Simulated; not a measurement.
Run report: CuO, single-point calculation (part 1 of 2)

- system: CuO (Cccm, 8 atoms in the cell)
- method: DFT r2SCAN+U, scalar-relativistic, plane waves, PAW, Ueff = 4 eV on Cu d, spin-polarised

The structure derives from a Materials Project entry. It belongs to a series of runs on one base structure; here: the relaxed cell repeated 2 times. Figures and captions count atoms from 1; the log counts them from 0 in places.

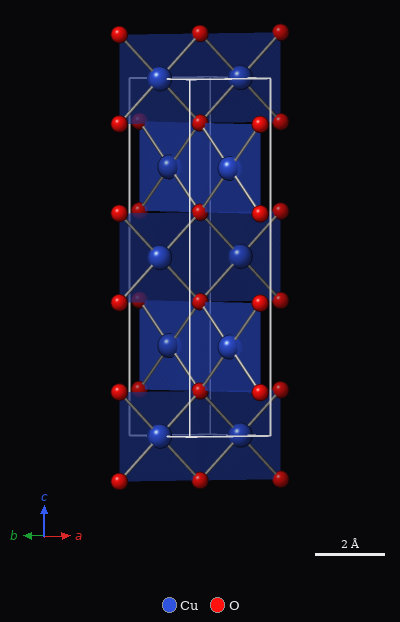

Figure 1. The structure as given in the input (polyhedral view of the cell of the calculation, seen at an oblique angle; polyhedra are completed across the faces of the cell). An atom can appear more than once, as a periodic image.

## Summary

- outcome: converged
- space group (tolerance 0.01 Å): Cccm (66)
- electrons treated: 100
- free energy: −28792.1016 eV
- Fermi energy: 10.979 eV
- gap on the k-point mesh: 0.39 eV
- net moment of the cell: 4.00 μB
- integrated absolute moment: 4.27 μB
- pressure: 0.00 GPa
- largest force (length of the vector): under 0.001 eV/Å
- hardware: 2 threads of Arm Neoverse V1, 24 GiB of memory available, shared host
- wall time: 3.9 min (CPU time 7.6 min)
- peak memory: 1.7 GiB

## Remarks

The electronic state found may not be the lowest one. Warnings of the run: the state was not tested for a lower one.

## Input
```yaml
crystal:
  lattice:
    - [-2.0233566454, 2.0660242351, 0.0]
    - [-2.0233566454, -2.0660242351, 0.0]
    - [0.0, 0.0, 10.3722122192]
  atoms:
    - { symbol: Cu, position: [1.0, 0.5, 0.0], spin: 0.75 }
    - { symbol: Cu, position: [1.0, 0.5, 0.5], spin: 0.75 }
    - { symbol: Cu, position: [0.5, 1.0, 0.25], spin: 0.75 }
    - { symbol: Cu, position: [0.5, 1.0, 0.75], spin: 0.75 }
    - { symbol: O, position: [0.5, 0.5, 0.125], spin: 0.35 }
    - { symbol: O, position: [0.5, 0.5, 0.625], spin: 0.35 }
    - { symbol: O, position: [0.5, 0.5, 0.375], spin: 0.35 }
    - { symbol: O, position: [0.5, 0.5, 0.875], spin: 0.35 }
basis:
  ecutwfc: 500
kpoints:
  mp_grid: { grid: [11, 11, 4] }
hamiltonian:
  xc: r2scan
  hubbard: { sites: [{ species: Cu, l: d, u_eff: 4.0 }] }
scf:
  occupations: { method: gaussian, width: 0.03 }
output:
  forces: true
  stress: true
  eigenvalues: true
  populations: true
  write_density: true
  write_potential: true
  elf: true
  volumetric_format: npy
magnetization:
  spin_polarized: true
```

Launch command:
```bash
dft run input.yaml --threads 2 --pin off --max-ram 5120MiB --backend cpu --events-out ev --progress --plain --runs-dir out
```

## The program's output
```
Cu: projections on atomic orbitals take those of the free atom [Ne] 3s2 3p6 3d10 4s1, of charge +0.00 (hamiltonian.pseudopotentials.projection_atoms); the dataset's partial waves leave at most 2.0e-6 of an orbital's norm unspanned inside its sphere
O: projections on atomic orbitals take those of the free atom [He] 2s2 2p4, of charge +0.00 (hamiltonian.pseudopotentials.projection_atoms); the dataset's partial waves leave at most 1.9e-8 of an orbital's norm unspanned inside its sphere
Engine: dft, aarch64-unknown-linux-gnu
Pseudopotentials: kind: paw
Pseudopotential: Cu, paw, valence charge 19, recommended cutoff 500 eV (meta_gga), Cu.paw
Pseudopotential: O, paw, valence charge 6, recommended cutoff 500 eV (meta_gga), O.paw
Functional definition: r2SCAN
  parameter k0 = 0.174
  parameter k1 = 0.065
  parameter a1 = 4.9479
  exchange = r2scan_x(k0 = k0, k1 = k1, a1 = a1)
  correlation = r2scan_c
Crystal: 8 atoms, lattice volume = 86.718 Å³
Basis set: ecut = 500 eV, 2225 PW (Γ), exchange–correlation on 96×96×320 points (64 copies of the dense FFT grid, shifted against one another)
Bands: 63, of which v1, the nominal top of the filled ones, is band 50 counted from 1 (49 counted from 0)
Symmetry: 16 space group operations
Space group: Cccm (ITA 66), of the structure as read, at distance tolerance 4.4e-5 Å
Magnetic group: BNS 66.491 (UNI 589), of the structure as read, at distance tolerance 4.4e-5 Å
k-points: 108 of 484
Non-local potential: Cu, projectors of the file, l = 0: 3, l = 1: 2, l = 2: 3, l = 3: 1
Non-local potential: O, projectors of the file, l = 0: 2, l = 1: 2, l = 2: 1
PAW form: soft (Blöchl's): semilocal exchange-correlation on the pseudo side does not see the compensation charge
PAW frozen core: Cu, regenerated for the run's functional (the file was generated under x = pbe(κ = 0.804, μ = 0.2195149727645171), c = pbe(β = 0.06672455060314922))
PAW frozen core: O, regenerated for the run's functional (the file was generated under x = pbe(κ = 0.804, μ = 0.2195149727645171), c = pbe(β = 0.06672455060314922))
PAW one-centre angular grid: Cu, 590 points (default); XC on 160 Gauss nodes
PAW one-centre angular grid: O, 302 points (default); XC on 160 Gauss nodes
Initial density: superposition of atomic densities (chi_scale 0.1, normalization cell, long waves kept (reshape's long-wave potential 0.00 eV rms))
Starting moments: Σ|m| = 4.4 μB on 8 of 8 sites
Initial wavefunctions: pseudopotential atomic-orbital guess
Functional: x = r2scan, c = r2scan; τ floored in thin density (d = 2e-4 eV/Å³)
iter 1 solved again at ethr=2.96e-3 eV; its pass at ethr=3.10e-3 eV (dr2=2.96e0 eV) is discarded
SCF iter   1: F=—  HF=-28789.470969 eV  |F-HF|=—  |Δ(HF+E_count)|=         —  Δρ=8.58e-2 (↑4.12e-2 ↓8.58e-2)  dr2=2.98e0  dr2_τ=3.50e-2  dr2_m=2.45e0  M=1.497 μB ∫|m|=1.711 μB  β_m=0.30  ethr=2.96e-3  ⟨swp⟩=1.1  Hψ=60366  notcnv=0
preconditioner: auto → Kerker (q_TF=auto, 2.794 Å⁻¹)  [metal: Δε(μ)=0.001 eV  Ē_g=14.615 eV  σ=0.030 eV  W_gap=0.03  n_scr=28 (ndim 8)  ℏωp=32.9 eV  f_vac=0.004  D(μ)=4.53/eV (n_scr^D=40)]
spin=Collinear: Kerker preconditioning applied to the charge; magnetization (m = ρ↑ − ρ↓) channel mixes plain (no charge-response kernel on spin).
SCF iter   2: F=—  HF=-28789.719399 eV  |F-HF|=—  |Δ(HF+E_count)|=   2.48e-1  Δρ=3.82e-2 (↑3.82e-2 ↓3.67e-2)  dr2=3.24e-1  dr2_τ=2.16e-2  dr2_m=8.37e-1  M=1.693 μB ∫|m|=1.874 μB  β_m=0.30  ethr=2.96e-3  ⟨swp⟩=2.0  Hψ=20447  notcnv=0  κ⁻¹=1.0e0(r=1)
SCF iter   3: F=—  HF=-28790.310749 eV  |F-HF|=—  |Δ(HF+E_count)|=   5.91e-1  Δρ=2.49e-2 (↑2.49e-2 ↓2.40e-2)  dr2=2.51e-1  dr2_τ=6.67e-3  dr2_m=2.91e-1  M=1.868 μB ∫|m|=2.038 μB  β_m=0.30  ethr=3.24e-4  ⟨swp⟩=2.5  Hψ=22120  notcnv=0  defer=1430  κ⁻¹=5.3e-3(r=2)
SCF iter   4: F=—  HF=-28790.877616 eV  |F-HF|=—  |Δ(HF+E_count)|=   5.67e-1  Δρ=9.92e-3 (↑9.35e-3 ↓9.92e-3)  dr2=5.76e-2  dr2_τ=1.79e-3  dr2_m=5.32e-2  M=2.260 μB ∫|m|=2.413 μB  β_m=1.00  ethr=2.51e-4  ⟨swp⟩=2.7  Hψ=21221  notcnv=0  defer=1430  κ⁻¹=2.5e-3(r=3)
SCF iter   5: F=—  HF=-28791.076189 eV  |F-HF|=—  |Δ(HF+E_count)|=   1.99e-1  Δρ=1.73e-2 (↑8.02e-3 ↓1.73e-2)  dr2=1.39e-1  dr2_τ=1.69e-3  dr2_m=1.08e-1  M=2.741 μB ∫|m|=2.919 μB  β_m=1.00  ethr=5.76e-5  ⟨swp⟩=2.0  Hψ=25837  notcnv=0  defer=1435  κ⁻¹=2.8e-4(r=4)
SCF iter   6: F=—  HF=-28791.249699 eV  |F-HF|=—  |Δ(HF+E_count)|=   1.74e-1  Δρ=2.30e-2 (↑1.03e-2 ↓2.30e-2)  dr2=3.62e-1  dr2_τ=3.39e-3  dr2_m=1.57e-1  M=3.357 μB ∫|m|=3.531 μB  β_m=1.00  ethr=5.76e-5  ⟨swp⟩=2.0  Hψ=24292  notcnv=0  defer=1434  κ⁻¹=4.7e-5(r=5)
SCF iter   7: F=—  HF=-28791.513719 eV  |F-HF|=—  |Δ(HF+E_count)|=   2.64e-1  Δρ=3.00e-2 (↑1.47e-2 ↓3.00e-2)  dr2=1.15e0  dr2_τ=5.68e-3  dr2_m=1.13e-1  M=3.764 μB ∫|m|=3.970 μB  β_m=1.00  ethr=5.76e-5  ⟨swp⟩=2.5  Hψ=25718  notcnv=0  defer=1434  κ⁻¹=2.4e-5(r=6)
SCF iter   8: F=—  HF=-28791.779586 eV  |F-HF|=—  |Δ(HF+E_count)|=   2.66e-1  Δρ=3.16e-2 (↑2.06e-2 ↓3.16e-2)  dr2=1.79e0  dr2_τ=6.16e-3  dr2_m=4.51e-2  M=3.955 μB ∫|m|=4.198 μB  β_m=1.00  ethr=5.76e-5  ⟨swp⟩=2.4  Hψ=18072  notcnv=0  defer=1434  κ⁻¹=1.6e-6(r=7)
SCF iter   9: F=—  HF=-28792.079996 eV  |F-HF|=—  |Δ(HF+E_count)|=   3.00e-1  Δρ=3.22e-2 (↑2.53e-2 ↓3.22e-2)  dr2=2.24e0  dr2_τ=7.14e-3  dr2_m=1.36e-2  M=4.000 μB ∫|m|=4.275 μB  β_m=0.30  ethr=5.76e-5  ⟨swp⟩=1.9  Hψ=14091  notcnv=0  defer=1434  κ⁻¹=1.5e-6(r=8)
SCF iter  10: F=—  HF=-28792.510228 eV  |F-HF|=—  |Δ(HF+E_count)|=   4.30e-1  Δρ=3.91e-2 (↑2.77e-2 ↓3.91e-2)  dr2=3.03e0  dr2_τ=9.92e-3  dr2_m=2.95e-2  M=4.000 μB ∫|m|=4.299 μB  β_m=0.30  ethr=5.76e-5  ⟨swp⟩=2.3  Hψ=18203  notcnv=0  defer=1434  κ⁻¹=8.4e-6(r=8)
SCF iter  11: F=—  HF=-28793.054255 eV  |F-HF|=—  |Δ(HF+E_count)|=   5.44e-1  Δρ=5.01e-2 (↑3.44e-2 ↓5.01e-2)  dr2=4.88e0  dr2_τ=1.68e-2  dr2_m=5.29e-2  M=4.000 μB ∫|m|=4.323 μB  β_m=0.30  ethr=5.76e-5  ⟨swp⟩=2.2  Hψ=21597  notcnv=0  defer=1434  κ⁻¹=6.8e-6(r=8)
SCF iter  12: F=—  HF=-28793.000400 eV  |F-HF|=—  |Δ(HF+E_count)|=   5.39e-2  Δρ=4.60e-2 (↑3.32e-2 ↓4.60e-2)  dr2=4.30e0  dr2_τ=1.40e-2  dr2_m=3.53e-2  M=4.000 μB ∫|m|=4.325 μB  β_m=0.30  ethr=5.76e-5  ⟨swp⟩=2.1  Hψ=19789  notcnv=0  defer=1434  κ⁻¹=1.1e-5(r=8)
SCF iter  13: F=—  HF=-28793.031921 eV  |F-HF|=—  |Δ(HF+E_count)|=   3.15e-2  Δρ=4.52e-2 (↑3.41e-2 ↓4.52e-2)  dr2=4.30e0  dr2_τ=1.39e-2  dr2_m=2.68e-2  M=4.000 μB ∫|m|=4.330 μB  β_m=1.20  ethr=5.76e-5  ⟨swp⟩=1.9  Hψ=14342  notcnv=0  defer=1434
Mixer restart at iter 13: flushing history
spin-set hold released at iteration 13 (site moments contracting): the magnetisation degrees of freedom join the quasi-Newton model from the next iteration; the mixer history was flushed
SCF iter  14: F=—  HF=-28792.257405 eV  |F-HF|=—  |Δ(HF+E_count)|=   7.75e-1  Δρ=2.07e-2 (↑2.07e-2 ↓1.06e-2)  dr2=7.91e-1  dr2_τ=8.23e-3  dr2_m=2.45e-2  M=4.000 μB ∫|m|=4.289 μB  β_m=1.20  ethr=5.76e-5  ⟨swp⟩=3.2  Hψ=27842  notcnv=0  defer=1434  κ⁻¹=1.0e0(r=1)
SCF iter  15: F=—  HF=-28792.117329 eV  |F-HF|=—  |Δ(HF+E_count)|=   1.40e-1  Δρ=7.57e-3 (↑5.69e-3 ↓7.57e-3)  dr2=1.13e-1  dr2_τ=9.83e-4  dr2_m=2.03e-3  M=4.000 μB ∫|m|=4.297 μB  β_m=1.20  ethr=5.76e-5  ⟨swp⟩=2.2  Hψ=27978  notcnv=0  defer=1439  κ⁻¹=6.7e-2(r=2)
SCF iter  16: F=—  HF=-28792.090507 eV  |F-HF|=—  |Δ(HF+E_count)|=   2.68e-2  Δρ=4.67e-3 (↑4.61e-3 ↓4.67e-3)  dr2=5.10e-2  dr2_τ=5.56e-4  dr2_m=5.37e-5  M=4.000 μB ∫|m|=4.309 μB  β_m=1.20  ethr=5.76e-5  ⟨swp⟩=2.9  Hψ=19703  notcnv=0  defer=1439  κ⁻¹=3.2e-3(r=3)
SCF iter  17: F=—  HF=-28792.086519 eV  |F-HF|=—  |Δ(HF+E_count)|=   3.99e-3  Δρ=3.31e-3 (↑2.23e-3 ↓3.31e-3)  dr2=1.26e-2  dr2_τ=2.11e-4  dr2_m=3.51e-4  M=4.000 μB ∫|m|=4.315 μB  β_m=1.20  ethr=5.10e-5  ⟨swp⟩=2.2  Hψ=20062  notcnv=0  defer=1439  κ⁻¹=1.4e-3(r=4)
SCF iter  18: F=—  HF=-28792.098854 eV  |F-HF|=—  |Δ(HF+E_count)|=   1.23e-2  Δρ=2.89e-3 (↑1.59e-3 ↓2.89e-3)  dr2=8.82e-3  dr2_τ=6.16e-5  dr2_m=4.38e-4  M=4.000 μB ∫|m|=4.317 μB  β_m=1.20  ethr=1.26e-5  ⟨swp⟩=2.0  Hψ=20969  notcnv=0  defer=1439  κ⁻¹=1.7e-4(r=5)
SCF iter  19: F=—  HF=-28792.099840 eV  |F-HF|=—  |Δ(HF+E_count)|=   9.86e-4  Δρ=2.08e-3 (↑1.26e-3 ↓2.08e-3)  dr2=4.96e-3  dr2_τ=2.92e-5  dr2_m=1.77e-4  M=4.000 μB ∫|m|=4.318 μB  β_m=1.20  ethr=8.82e-6  ⟨swp⟩=1.0  Hψ=12266  notcnv=0  defer=1439  κ⁻¹=2.9e-5(r=6)
SCF iter  20: F=—  HF=-28792.101430 eV  |F-HF|=—  |Δ(HF+E_count)|=   1.59e-3  Δρ=3.59e-4 (↑2.33e-4 ↓3.59e-4)  dr2=2.62e-4  dr2_τ=1.77e-6  dr2_m=1.17e-5  M=4.000 μB ∫|m|=4.321 μB  β_m=1.20  ethr=4.96e-6  ⟨swp⟩=2.3  Hψ=20210  notcnv=0  defer=1439  κ⁻¹=5.4e-6(r=7)
SCF iter  21: F=—  HF=-28792.101431 eV  |F-HF|=—  |Δ(HF+E_count)|=   4.54e-7  Δρ=2.14e-4 (↑1.88e-4 ↓2.14e-4)  dr2=6.91e-5  dr2_τ=4.86e-7  dr2_m=5.83e-7  M=4.000 μB ∫|m|=4.321 μB  β_m=1.20  ethr=2.62e-7  ⟨swp⟩=2.2  Hψ=19826  notcnv=0  defer=1439  κ⁻¹=3.3e-6(r=8)
SCF iter  22: F=—  HF=-28792.101601 eV  |F-HF|=—  |Δ(HF+E_count)|=   1.71e-4  Δρ=1.47e-4 (↑1.29e-4 ↓1.47e-4)  dr2=3.04e-5  dr2_τ=1.67e-7  dr2_m=4.46e-7  M=4.000 μB ∫|m|=4.321 μB  β_m=1.20  ethr=6.91e-8  ⟨swp⟩=2.0  Hψ=22577  notcnv=0  defer=1439  κ⁻¹=1.2e-5(r=8)
SCF iter  23: F=—  HF=-28792.101626 eV  |F-HF|=—  |Δ(HF+E_count)|=   2.48e-5  Δρ=6.75e-5 (↑6.27e-5 ↓6.75e-5)  dr2=6.73e-6  dr2_τ=1.23e-7  dr2_m=1.28e-7  M=4.000 μB ∫|m|=4.321 μB  β_m=1.20  ethr=3.04e-8  ⟨swp⟩=2.0  Hψ=23000  notcnv=0  defer=1439  κ⁻¹=1.2e-5(r=8)
SCF iter  24: F=—  HF=-28792.101626 eV  |F-HF|=—  |Δ(HF+E_count)|=   6.09e-8  Δρ=2.18e-5 (↑2.18e-5 ↓2.18e-5)  dr2=6.78e-7  dr2_τ=1.49e-8  dr2_m=2.86e-8  M=4.000 μB ∫|m|=4.321 μB  β_m=1.20  ethr=6.73e-9  ⟨swp⟩=2.0  Hψ=18417  notcnv=0  defer=1439  κ⁻¹=6.8e-6(r=8)
SCF iter  25: F=—  HF=-28792.101628 eV  |F-HF|=—  |Δ(HF+E_count)|=   1.85e-6  Δρ=1.20e-5 (↑1.20e-5 ↓1.13e-5)  dr2=1.38e-7  dr2_τ=2.71e-9  dr2_m=5.74e-9  M=4.000 μB ∫|m|=4.321 μB  β_m=1.20  ethr=6.78e-10  ⟨swp⟩=2.0  Hψ=22931  notcnv=0  defer=1439  κ⁻¹=1.6e-5(r=8)
SCF iter  26: F=—  HF=-28792.101629 eV  |F-HF|=—  |Δ(HF+E_count)|=   5.99e-7  Δρ=9.54e-6 (↑9.00e-6 ↓9.54e-6)  dr2=8.90e-8  dr2_τ=1.28e-9  dr2_m=3.90e-10  M=4.000 μB ∫|m|=4.321 μB  β_m=1.20  ethr=1.00e-10  ⟨swp⟩=12.1  Hψ=84203  notcnv=0  κ⁻¹=3.8e-6(r=8)
SCF iter  27: F=-28792.101629 eV  HF=-28792.101629 eV  |F-HF|=9.04e-9  |Δ(HF+E_count)|=   3.28e-7  Δρ=1.62e-6 (↑1.62e-6 ↓1.45e-6)  dr2=4.87e-9  dr2_τ=8.00e-11  dr2_m=2.58e-10  M=4.000 μB ∫|m|=4.321 μB  ethr=8.90e-11  ⟨swp⟩=7.2  Hψ=72348  notcnv=0
SCF 1 converged in 27 iterations: F = -28792.101629 eV  dr2 = 4.87e-9
  greatest PAW one-centre occupation: 1.000 electrons in one spin orbital (limit 2), on the Cu atom at site 3 (counted from 0), in its partial waves of l = 0
```
